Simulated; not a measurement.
```
CELL_PARAMETERS angstrom
3.35356 0.00000 0.00000
0.00000 4.64541 0.00000
0.00000 0.00000 8.98233
ATOMIC_POSITIONS crystal
Al 0.00000 0.00000 0.00000
Al 0.50000 0.50000 0.00000
Ag 0.00000 0.50000 0.76374
Ag 0.50000 0.00000 0.76374
Ag 0.00000 0.00000 0.50000
Ag 0.50000 0.50000 0.50000
Ag 0.00000 0.50000 0.23626
Ag 0.50000 0.00000 0.23626
```

Space group Cmmm; the calculation finds a residual pressure of about −9 GPa at this fixed cell. The cell comes from a database of computed structures, not from a measurement.

Method: DFT LDA, scalar-relativistic, plane waves, PAW.

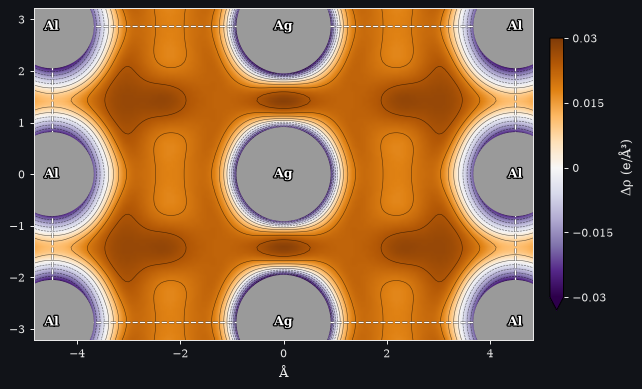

AlAg$_{3}$. Density of the crystal less the sum of free-atom densities: a map on the (110) plane of the conventional cell, with grey discs over the atomic cores. Cores are masked to 0.8 Å (Al) and 0.9 Å (Ag).

In a PAW calculation such maps are meaningful between the atoms, not at the nuclei.

Question: What does the deformation density say about the bonding?

Answer: Ag–Al (2.70 Å): Δρ is +0.04 e/Å³ at the midpoint (this contact isn't in the plane drawn).
Al–Al (2.86 Å): Δρ is +0.011 e/Å³ at the midpoint.
Ag–Ag (2.86 Å): Δρ is +0.03 e/Å³ at the midpoint.
Over the whole cell, outside the masked cores, the largest gain, 0.04 e/Å³, lies 1.3 Å from a silver nucleus and 1.4 Å from an aluminium one, and the largest loss lies at the edge of the masked core of Ag.
The rearranged charge, half the integral of |Δρ|, is about 0.21 e an atom.
Bader charges: Al +0.76 and Ag −0.36 to −0.03 e. Among metals such charges hang on how the charge between the atoms is shared out.

Cost of the run: 63 s on 1 thread of Arm Neoverse N1, on a shared host, peak memory 0.45 GiB.
